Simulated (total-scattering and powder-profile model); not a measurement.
# How small particles of EuMg scatter

EuMg (space group Pmma, No. 51), with a = 5.851 Å, b = 4.105 Å and c = 5.853 Å (computed by DFT). The scattering of X-rays by spheres cut from this crystal, 1.2, 3 and 3.6 nm across, was summed over all pairs of atoms (Debye's formula). The particles keep the crystal's positions; real surfaces would relax.

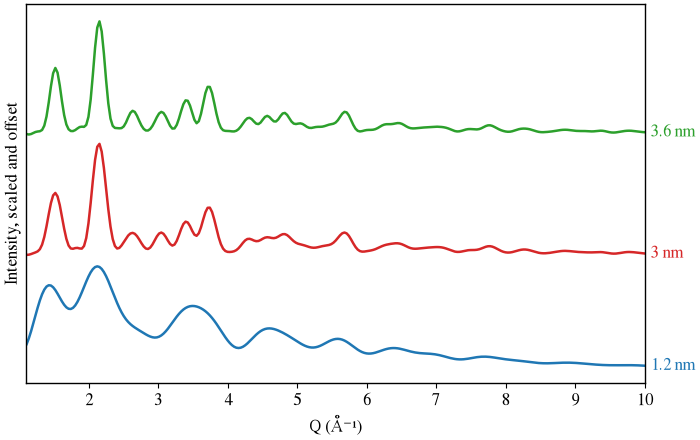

The strongest peak of the largest particle stands at 2.15 Å⁻¹. Its width at half height, counted from the valleys beside it, shrinks from 0.48 Å⁻¹ at 1.2 nm to 0.18 Å⁻¹ at 3.6 nm. A sphere of diameter D gives peaks about 7/D wide, 0.19 Å⁻¹ for 3.6 nm. The smallest particle has only 27 atoms, the largest 709. With so few, the lines of the crystal become broad humps. Cut out around one atom, the smallest sphere doesn't have the crystal's composition either: it holds 19 Eu and 8 Mg atoms. The structure is taken as given: this run doesn't tell whether it is the form that the compound takes at room conditions.
